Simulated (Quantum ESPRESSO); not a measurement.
# Structure of Al₂Au

Al₂Au (space group Fm3̄m, No. 225), a = 5.996 Å. This is the relaxed structure, by PBEsol in Quantum ESPRESSO.

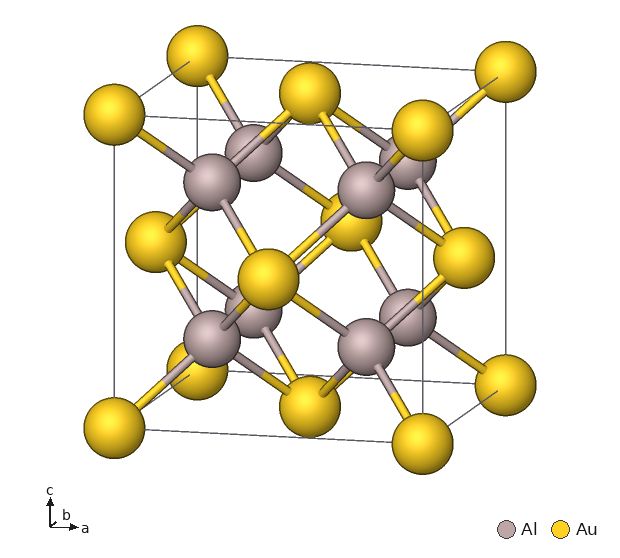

The frame is the conventional cell.

Each Al has four Au neighbours, 2.60 Å away, at the corners of a regular tetrahedron. Around each Au lie eight Al, at the corners of a regular cube, 2.60 Å away.

The conventional cell holds 4 formula units in 215.6 Å³, which makes a density of 7.73 g/cm³.

The run (Quantum ESPRESSO's pw.x, cell relaxation, PBEsol, Al2Au, 3 atoms, k-mesh 8×8×8, cutoff 612.3 eV) took 30 s on 4 MPI ranks of Intel Xeon at 2.30GHz, shared host.

[This study's Quantum ESPRESSO runs used version 7.5.]
